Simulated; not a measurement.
# Run report: Al3C2, single-point calculation

Al3C2 (P6₃/m, 10 atoms in the cell), computed with DFT PBE, scalar-relativistic, plane waves, PAW, spin-polarised.

The structure was made by a generator, so it may or may not be a known phase. Figures and captions count atoms from 1; the log counts them from 0 in places.

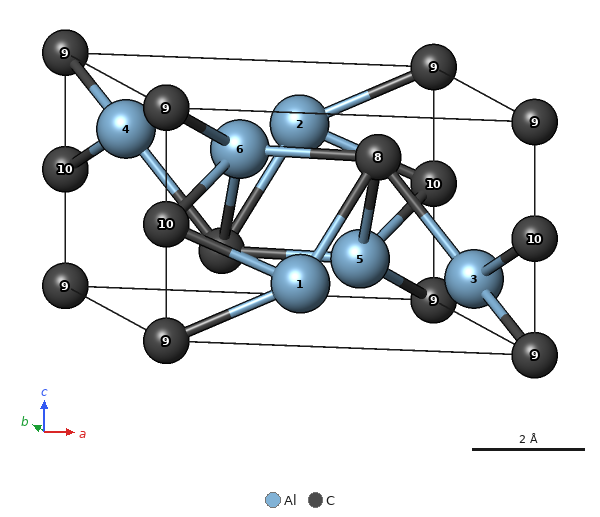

The structure as given in the input (ball-and-stick view of the cell of the calculation, seen slightly off an axis; atoms are numbered from 1 in the order of the input).

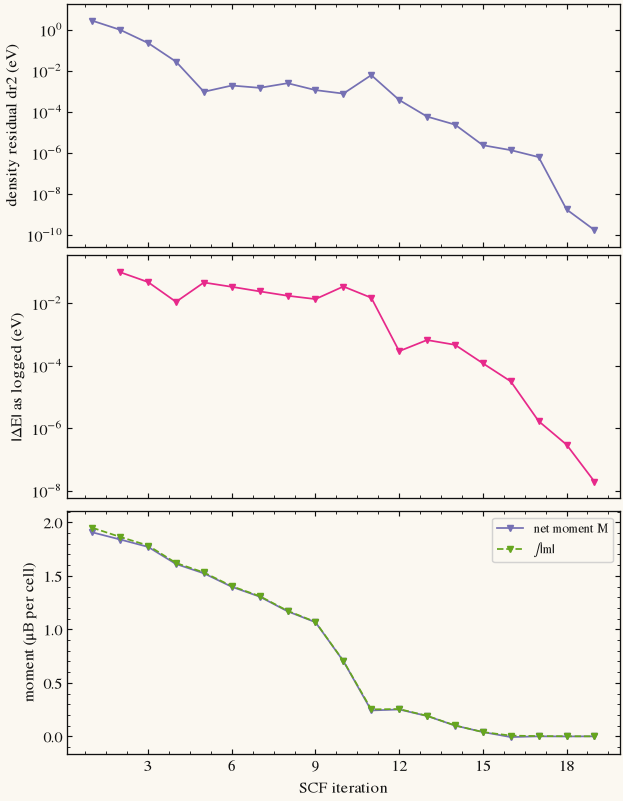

Convergence of the self-consistent field: density residual dr2, size of the energy change and magnetic moment against the SCF iteration. The residual falls unevenly and jumps up by a factor of two or more 2 times on the way down. The net moment goes from 1.9 to 0.0 μB per cell, and ∫|m| falls to zero.

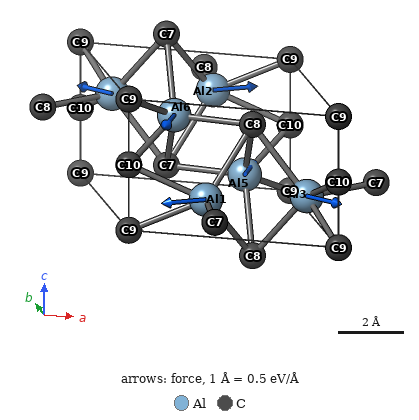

Forces on the atoms as blue arrows (ball-and-stick view of the cell of the calculation, seen slightly off an axis; bonded neighbours outside the cell are drawn too; atoms are numbered from 1 in the order of the input). The largest act on all 6 Al atoms (0.74 eV/Å). The geometry is not a stationary point of this energy.

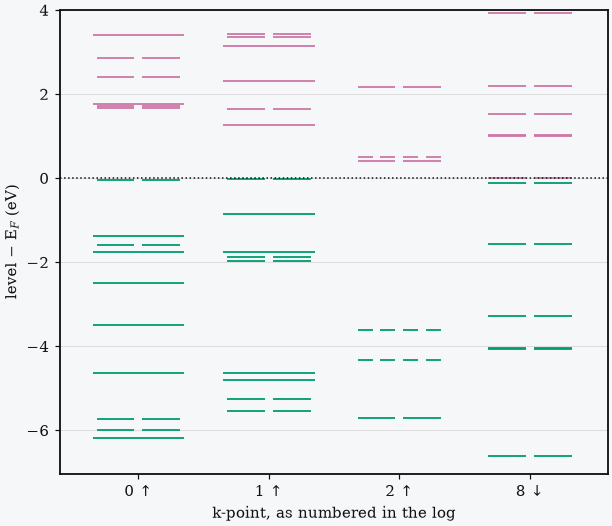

Kohn–Sham levels near the Fermi level (dotted) at the few k-points that the log prints; levels within 0.02 eV of each other stand side by side. The system is metallic on the full mesh.

The input and output of the run follow.

### Input
```yaml
crystal:
  lattice:
    - [6.80187595, 0.0, 0.0]
    - [-3.40093797, 5.89059737, 0.0]
    - [0.0, 0.0, 4.21467643]
  atoms:
    - { symbol: Al, position: [0.38636896, 0.08080297, 0.25] }
    - { symbol: Al, position: [0.61363104, 0.91919703, 0.75] }
    - { symbol: Al, position: [0.91919703, 0.30556599, 0.25] }
    - { symbol: Al, position: [0.08080297, 0.69443401, 0.75] }
    - { symbol: Al, position: [0.69443401, 0.61363104, 0.25] }
    - { symbol: Al, position: [0.30556599, 0.38636896, 0.75] }
    - { symbol: C, position: [0.33333333, 0.66666667, 0.25], spin: 1.0 }
    - { symbol: C, position: [0.66666667, 0.33333333, 0.75], spin: 1.0 }
    - { symbol: C, position: [0.0, 0.0, 0.0], spin: 1.0 }
    - { symbol: C, position: [0.0, 0.0, 0.5], spin: 1.0 }
basis:
  ecutwfc: 420
kpoints:
  mp_grid: { grid: [3, 3, 4] }
hamiltonian:
  xc: pbe
scf:
  occupations: { method: gaussian, width: 0.1 }
  lower_state_search: "off"
output:
  forces: true
  stress: true
  eigenvalues: true
  populations: true
magnetization:
  spin_polarized: true
```

Command:
```bash
dft run input.yaml --threads 1 --pin off --max-ram 2560MiB --backend cpu --events-out ev --progress --plain --runs-dir out
```

### Output
```
Engine: dft, x86_64-unknown-linux-gnu
Pseudopotentials: kind: paw
Pseudopotential: Al, paw, valence charge 3, recommended cutoff 420 eV (normal), Al.paw
Pseudopotential: C, paw, valence charge 4, recommended cutoff 420 eV (normal), C.paw
Functional definition: PBE
  parameter kappa = 0.804
  parameter beta = 0.06672455060314922
  exchange = pbe_x(kappa = kappa, mu = beta*pi^2/3)
  correlation = pbe_c(beta = beta)
Crystal: 10 atoms, lattice volume = 168.870 Å³
Basis set: ecut = 420 eV, 3279 PW (Γ), exchange–correlation on 96×96×60 points (8 copies of the dense FFT grid, shifted against one another)
Bands: 29, of which v1, the nominal top of the filled ones, is band 17 counted from 1 (16 counted from 0)
Symmetry: 12 space group operations
Space group: P63/m (ITA 176), of the structure as read, at distance tolerance 5.5e-5 Å
Magnetic group: BNS 176.143 (UNI 1373), of the structure as read, at distance tolerance 5.5e-5 Å
k-points: 9 of 36
Non-local potential: Al, projectors of the file, l = 0: 2, l = 1: 2, l = 2: 1
Non-local potential: C, projectors of the file, l = 0: 2, l = 1: 2, l = 2: 1
PAW form: soft (Blöchl's): semilocal exchange-correlation on the pseudo side does not see the compensation charge
PAW one-centre angular grid: Al, 110 points (default); XC on 64 Gauss nodes
PAW one-centre angular grid: C, 110 points (default); XC on 64 Gauss nodes
Initial density: superposition of atomic densities (chi_scale 0.1, normalization cell, long waves kept (reshape's long-wave potential 0.12 eV rms))
Starting moments: Σ|m| = 4 μB on 4 of 10 sites
Initial wavefunctions: pseudopotential atomic-orbital guess
Functional: x = pbe(κ = 0.804, μ = 0.2195149727645171), c = pbe(β = 0.06672455060314922)
SCF iter   1: F=—  HF=-4213.358450 eV  |F-HF|=—  |Δ(HF+E_count)|=         —  Δρ=2.49e-2 (↑1.66e-2 ↓2.49e-2)  dr2=2.73e0  dr2_m=3.92e-1  M=1.906 μB ∫|m|=1.949 μB  β_m=0.30  ethr=3.10e-3  ⟨swp⟩=6.3  Hψ=2428  notcnv=0
preconditioner: auto → Kerker (q_TF=auto, 2.089 Å⁻¹)  [metal: Δε(μ)=0.070 eV  Ē_g=7.300 eV  σ=0.100 eV  W_gap=0.35  n_scr=26 (ndim 8)  ℏωp=16.7 eV  f_vac=0.000  D(μ)=4.29/eV (n_scr^D=32)]
spin=Collinear: Kerker preconditioning applied to the charge; magnetization (m = ρ↑ − ρ↓) channel mixes plain (no charge-response kernel on spin).
SCF iter   2: F=—  HF=-4213.260047 eV  |F-HF|=—  |Δ(HF+E_count)|=   9.84e-2  Δρ=1.67e-2 (↑1.45e-2 ↓1.67e-2)  dr2=9.80e-1  dr2_m=2.44e-1  M=1.839 μB ∫|m|=1.863 μB  β_m=0.30  ethr=3.10e-3  ⟨swp⟩=1.8  Hψ=723  notcnv=0  defer=16
SCF iter   3: F=—  HF=-4213.212302 eV  |F-HF|=—  |Δ(HF+E_count)|=   4.77e-2  Δρ=1.29e-2 (↑1.29e-2 ↓9.89e-3)  dr2=2.23e-1  dr2_m=1.57e-1  M=1.770 μB ∫|m|=1.783 μB  β_m=0.30  ethr=2.88e-3  ⟨swp⟩=1.7  Hψ=572  notcnv=0  defer=28
SCF iter   4: F=—  HF=-4213.223383 eV  |F-HF|=—  |Δ(HF+E_count)|=   1.11e-2  Δρ=9.10e-3 (↑9.10e-3 ↓7.62e-3)  dr2=2.77e-2  dr2_m=1.05e-1  M=1.610 μB ∫|m|=1.620 μB  β_m=0.30  ethr=6.56e-4  ⟨swp⟩=2.9  Hψ=865  notcnv=0  defer=70
SCF iter   5: F=—  HF=-4213.269563 eV  |F-HF|=—  |Δ(HF+E_count)|=   4.62e-2  Δρ=6.70e-3 (↑6.64e-3 ↓6.70e-3)  dr2=9.44e-4  dr2_m=6.85e-2  M=1.523 μB ∫|m|=1.531 μB  β_m=0.30  ethr=8.16e-5  ⟨swp⟩=2.1  Hψ=674  notcnv=0  defer=65
SCF iter   6: F=—  HF=-4213.303182 eV  |F-HF|=—  |Δ(HF+E_count)|=   3.36e-2  Δρ=5.73e-3 (↑5.73e-3 ↓5.72e-3)  dr2=1.90e-3  dr2_m=5.04e-2  M=1.397 μB ∫|m|=1.403 μB  β_m=0.30  ethr=2.78e-6  ⟨swp⟩=2.0  Hψ=854  notcnv=0  defer=70
SCF iter   7: F=—  HF=-4213.327208 eV  |F-HF|=—  |Δ(HF+E_count)|=   2.40e-2  Δρ=4.92e-3 (↑4.73e-3 ↓4.92e-3)  dr2=1.47e-3  dr2_m=3.59e-2  M=1.305 μB ∫|m|=1.310 μB  β_m=0.30  ethr=2.78e-6  ⟨swp⟩=2.0  Hψ=762  notcnv=0  defer=70
SCF iter   8: F=—  HF=-4213.344606 eV  |F-HF|=—  |Δ(HF+E_count)|=   1.74e-2  Δρ=4.51e-3 (↑4.51e-3 ↓4.28e-3)  dr2=2.47e-3  dr2_m=2.97e-2  M=1.168 μB ∫|m|=1.173 μB  β_m=0.30  ethr=2.78e-6  ⟨swp⟩=2.0  Hψ=759  notcnv=0  defer=70
Mixer restart at iter 8: flushing history
spin-set hold released at iteration 8 (site moments contracting): the magnetisation degrees of freedom join the quasi-Newton model from the next iteration; the mixer history was flushed
SCF iter   9: F=—  HF=-4213.358230 eV  |F-HF|=—  |Δ(HF+E_count)|=   1.36e-2  Δρ=3.98e-3 (↑3.98e-3 ↓3.78e-3)  dr2=1.14e-3  dr2_m=2.32e-2  M=1.066 μB ∫|m|=1.069 μB  β_m=0.34  ethr=2.78e-6  ⟨swp⟩=2.1  Hψ=753  notcnv=0  defer=70
SCF iter  10: F=—  HF=-4213.392593 eV  |F-HF|=—  |Δ(HF+E_count)|=   3.44e-2  Δρ=2.22e-3 (↑2.22e-3 ↓2.22e-3)  dr2=7.69e-4  dr2_m=7.58e-3  M=0.703 μB ∫|m|=0.705 μB  β_m=0.68  ethr=2.78e-6  ⟨swp⟩=2.6  Hψ=873  notcnv=0  defer=70
SCF iter  11: F=—  HF=-4213.407585 eV  |F-HF|=—  |Δ(HF+E_count)|=   1.50e-2  Δρ=9.55e-4 (↑9.55e-4 ↓6.52e-4)  dr2=6.11e-3  dr2_m=5.26e-4  M=0.242 μB ∫|m|=0.252 μB  β_m=0.67  ethr=2.26e-6  ⟨swp⟩=3.3  Hψ=1074  notcnv=0  defer=70
SCF iter  12: F=—  HF=-4213.407878 eV  |F-HF|=—  |Δ(HF+E_count)|=   2.93e-4  Δρ=4.22e-4 (↑4.22e-4 ↓2.96e-4)  dr2=3.77e-4  dr2_m=1.76e-4  M=0.251 μB ∫|m|=0.255 μB  β_m=0.83  ethr=2.26e-6  ⟨swp⟩=2.1  Hψ=803  notcnv=0  defer=67
SCF iter  13: F=—  HF=-4213.408544 eV  |F-HF|=—  |Δ(HF+E_count)|=   6.66e-4  Δρ=2.28e-4 (↑2.28e-4 ↓2.15e-4)  dr2=5.86e-5  dr2_m=7.10e-5  M=0.190 μB ∫|m|=0.192 μB  β_m=0.92  ethr=1.11e-6  ⟨swp⟩=2.1  Hψ=741  notcnv=0  defer=67
SCF iter  14: F=—  HF=-4213.409013 eV  |F-HF|=—  |Δ(HF+E_count)|=   4.69e-4  Δρ=1.30e-4 (↑1.30e-4 ↓1.15e-4)  dr2=2.38e-5  dr2_m=2.05e-5  M=0.101 μB ∫|m|=0.102 μB  β_m=0.96  ethr=1.72e-7  ⟨swp⟩=2.0  Hψ=790  notcnv=0  defer=69
SCF iter  15: F=—  HF=-4213.409133 eV  |F-HF|=—  |Δ(HF+E_count)|=   1.20e-4  Δρ=6.71e-5 (↑6.11e-5 ↓6.71e-5)  dr2=2.36e-6  dr2_m=6.05e-6  M=0.040 μB ∫|m|=0.040 μB  β_m=0.98  ethr=7.00e-8  ⟨swp⟩=2.0  Hψ=766  notcnv=0  defer=69
SCF iter  16: F=—  HF=-4213.409165 eV  |F-HF|=—  |Δ(HF+E_count)|=   3.16e-5  Δρ=3.06e-5 (↑3.06e-5 ↓1.59e-5)  dr2=1.36e-6  dr2_m=7.67e-7  M=-0.007 μB ∫|m|=0.007 μB  β_m=0.99  ethr=6.94e-9  ⟨swp⟩=3.5  Hψ=990  notcnv=0  defer=69
SCF iter  17: F=—  HF=-4213.409166 eV  |F-HF|=—  |Δ(HF+E_count)|=   1.69e-6  Δρ=1.69e-5 (↑1.69e-5 ↓5.26e-6)  dr2=6.25e-7  dr2_m=1.88e-7  M=-0.000 μB ∫|m|=0.002 μB  β_m=0.99  ethr=4.00e-9  ⟨swp⟩=2.0  Hψ=764  notcnv=0  defer=69
iter 18 did not close the SCF: its close was put off for a magnetic moment that had not settled (scf_convergence_deferred on its scf_iter line)
SCF iter  18: F=-4213.409167 eV  HF=-4213.409167 eV  |F-HF|=5.34e-9  |Δ(HF+E_count)|=   2.99e-7  Δρ=1.41e-6 (↑1.27e-6 ↓1.41e-6)  dr2=1.76e-9  dr2_m=2.51e-9  M=-0.001 μB ∫|m|=0.001 μB  β_m=1.00  ethr=2.94e-10  ⟨swp⟩=8.0  Hψ=2433  notcnv=0
SCF iter  19: F=-4213.409167 eV  HF=-4213.409167 eV  |F-HF|=2.55e-11  |Δ(HF+E_count)|=   1.97e-8  Δρ=1.74e-7 (↑1.74e-7 ↓1.69e-7)  dr2=1.75e-10  dr2_m=2.95e-11  M=-0.000 μB ∫|m|=0.000 μB  ethr=5.17e-12  ⟨swp⟩=1.0  Hψ=1372  notcnv=0
WARN: the starting moments were not kept: the SCF closed with an absolute magnetisation of 9.6e-5 μB, where they sum to 4 μB in size (4 sites). That is at most 0.1 of that sum. Measured as dr2_m measures the in/out step, that magnetisation stands 2.5e-10 eV from none, at or under the dr2_threshold of 1.0e-7 eV: it is no larger than a step whose dr2_m would equal this threshold. The system may hold no moment; this SCF shows only that its start led to no more than that. To try another start: raise the starting moments (crystal.atoms[].spin, magnetization.per_species, magnetization.initial_magnetization, or on a non-collinear deck that types none of these the spinor_matrix: blocks that start its atoms; where the total moment is fixed, keep their sum and leave initial_magnetization as it is; typed ones take the place of any that the run laid by itself, positive ones on a crystal's lanthanoids without a Hubbard term where scf.initial_density.shell_occupations: [] is typed) or, if the notice of its spin-set hold's release reads "site moments contracting" or "site moments show no strong build", lengthen the hold (scf.mixing.spin_hold: { on: { confirm: 4 } }). Each may lead to a state that holds a moment. A second SCF, from the converged charge density, with the starting moments and any scf.initial_density.shell_occupations laid on it anew, would have followed, and was not run: the deck does not ask for one (magnetization.retry_lost_moments is false, the default). To let it run, set magnetization.retry_lost_moments: true and run the deck again, where that key's refused combinations let it; where memory then withholds it, that run's warning says so.
SCF 1 converged in 19 iterations: F = -4213.409167 eV  dr2 = 1.75e-10
  greatest PAW one-centre occupation: 0.729 electrons in one spin orbital (limit 2), on the C atom at site 7 (counted from 0), in its partial waves of l = 0
SCF converged after 19 iterations
Magnetization: -0.0001 μB (17.0000 up, 17.0000 down)
Absolute magnetization: 0.0001 μB (∫|ρ↑−ρ↓|, with the PAW one-centre terms)
Spin contamination: 0.0000 ħ² per cell (⟨S²⟩ above its minimum at these occupations)
Per-site moments (μB) at R_I (Å): [(-4.281281013719407e-6, 1.0815412321477498), (-4.28128101368879e-6, 1.0815412321477493), (-4.281281013695233e-6, 1.0815412321477498), (-4.281281013700927e-6, 1.0815412321477496), (-4.281281013779083e-6, 1.08154123214775), (-4.281281013756458e-6, 1.0815412321477498), (-9.25577386351994e-6, 1.0951783035744276), (-9.255773863520455e-6, 1.0951783035744278), (-5.286546183092642e-6, 0.8692770136875), (-5.286546183079613e-6, 0.8692770136875)]
Free energy (F): -4213.409167 eV
Harris-Foulkes:  -4213.409167 eV  (|F-HF|=2.55e-11)
Internal energy: -4213.356828 eV  (E = F + TS)
E sigma→0 (E₀):  -4213.382997 eV
Entropy (-TS):   -0.052339 eV (-5.234 meV/atom)
Fermi energy:    5.491494 eV
--- Per-component energies (eV) ---
  E_band       = 25.627204
  E_kinetic    = 415.313305
  E_local      = -431.897460  (includes V_loc(G=0)·N_el)
  E_nonlocal   = 168.372477
  E_hartree    = 145.610644
  E_xc         = -406.970560
  E_vxc        = -380.734394  (∫ρ·V_xc dr)
  E_paw        = -3190.420113  (= ΣΔE_a)
  E_vpaw       = -36.647935  (= ΣTr[D̂ρ^β])
  E_aug_tail   = -0.000002  (compensation charges beyond the density's cutoff)
  E_ewald      = -913.365118
  E_smearing   = -0.052339  (= −TS)
  E_closure    = 0.000000  (closes the sum)
  Σ components = -4213.409167   (vs F -4213.409167, Δ=0.00e0)
--- Forces (eV/Å), atoms counted from 1 ---
  atom   1  Al    -0.60424221    -0.42898321    -0.00000000
  atom   2  Al     0.60424221     0.42898321     0.00000000
  atom   3  Al     0.67363146    -0.30879750     0.00000000
  atom   4  Al    -0.67363146     0.30879750    -0.00000000
  atom   5  Al    -0.06938925     0.73778071    -0.00000000
  atom   6  Al     0.06938925    -0.73778071     0.00000000
  atom   7  C     -0.00000000     0.00000000     0.00000000
  atom   8  C      0.00000000    -0.00000000    -0.00000000
  atom   9  C     -0.00000000    -0.00000000     0.00000000
  atom  10  C     -0.00000000     0.00000000    -0.00000000
  max |Σ_I F_I| component: 1.02e-16 eV/Å
--- Stress (GPa, compression-positive) ---
      -22.534931       0.000000      -0.000000
       -0.000000     -22.534931       0.000000
       -0.000000       0.000000     -19.679621
  P = ⅓ Tr σ = -21.5832 GPa (-215.832 kbar)
--- Band table (eV; the first three rows and the last of 18) ---
  k-point 0 ↑: bands = ["-6.8186", "-5.0231", "-4.2093", "-0.6888", "-0.5120", "-0.5120", "-0.2406", "-0.2406", "0.8516", "1.9968", "2.9839", "3.7243", "3.8885", "3.8885", "4.1013", "5.4359", "5.4359", "7.1675", "7.1675", "7.2143", "7.2143", "7.2539", "7.8898", "7.8898", "8.3483", "8.3483", "8.8956", "9.6850", "9.8688"]
  k-point 1 ↑: bands = ["-6.3858", "-4.7038", "-4.1088", "-2.8629", "-0.0418", "-0.0418", "0.2284", "0.2284", "0.6802", "0.8635", "3.5129", "3.5129", "3.6105", "3.6105", "3.7268", "4.6377", "5.4575", "5.4575", "6.7555", "7.1366", "7.1366", "7.8022", "8.6398", "8.8379", "8.8379", "8.9296", "8.9296", "9.7670", "10.0801"]
  k-point 2 ↑: bands = ["-5.1266", "-5.1266", "-4.0265", "-4.0265", "-0.2193", "-0.2193", "1.1690", "1.1690", "1.1690", "1.1690", "1.8820", "1.8820", "1.8820", "1.8820", "5.8878", "5.8878", "5.9974", "5.9974", "5.9974", "5.9974", "7.6486", "7.6486", "9.5883", "9.5883", "9.5883", "9.5883", "9.6429", "9.6429", "10.3388"]
  k-point 8 ↓: bands = ["-4.9119", "-4.9119", "-4.2581", "-4.2581", "-1.1229", "-1.1229", "1.4162", "1.4162", "1.4521", "1.4521", "2.2124", "2.2124", "3.9120", "3.9120", "5.3720", "5.3720", "5.5003", "5.5003", "6.4924", "6.4924", "6.5195", "6.5195", "7.0155", "7.0155", "7.6820", "7.6820", "9.4105", "9.4105", "11.3978"]
--- Löwdin populations: 10 sites ---
  site symbol       q [e]    m [muB]
     0     Al      2.5898    -0.0000
     1     Al      2.5898    -0.0000
     2     Al      2.5898    -0.0000
     3     Al      2.5898    -0.0000
     4     Al      2.5898    -0.0000
     5     Al      2.5898    -0.0000
     6      C      4.6140    -0.0000
     7      C      4.6140    -0.0000
     8      C      4.4636    -0.0000
     9      C      4.4636    -0.0000
  spilling = 0.008997 (of n_electrons = 34.000000)
```

### File populations.tsv
```
# site	symbol	l	j	q_up	q_dn
# orbitals = lowdin
# n_electrons = 34.000000
# spilling = 0.008997
0	Al	0_3S	-	0.510873	0.510878
0	Al	1_3P	-	0.784026	0.784030
1	Al	0_3S	-	0.510873	0.510878
1	Al	1_3P	-	0.784026	0.784030
2	Al	0_3S	-	0.510873	0.510878
2	Al	1_3P	-	0.784026	0.784030
3	Al	0_3S	-	0.510873	0.510878
3	Al	1_3P	-	0.784026	0.784030
4	Al	0_3S	-	0.510873	0.510878
4	Al	1_3P	-	0.784026	0.784030
5	Al	0_3S	-	0.510873	0.510878
5	Al	1_3P	-	0.784026	0.784030
6	C	0_2S	-	0.862909	0.862909
6	C	1_2P	-	1.444105	1.444115
7	C	0_2S	-	0.862909	0.862909
7	C	1_2P	-	1.444105	1.444115
8	C	0_2S	-	0.794585	0.794586
8	C	1_2P	-	1.437209	1.437215
9	C	0_2S	-	0.794585	0.794586
9	C	1_2P	-	1.437209	1.437215
```

### Summary

| quantity | value |
| --- | --- |
| outcome | converged |
| space group (tolerance 0.01 Å) | P6₃/m (176) |
| electrons treated | 34 |
| free energy | −4213.4092 eV |
| Fermi energy | 5.491 eV |
| gap on the k-point mesh | none (metallic) |
| net moment of the cell | 0.00 μB |
| integrated absolute moment | 0.00 μB |
| pressure | −21.58 GPa |
| largest force (length of the vector) | 0.741 eV/Å |
| hardware | 1 thread of Intel Xeon @ 2.70GHz, 189 GiB of memory available, shared host |
| wall time | 15 s |
| peak memory | 0.44 GiB |

### Remarks

The program warns: some starting moments were not kept. The cell is under a tension of 22 GPa at this level, so it is not at its equilibrium volume.
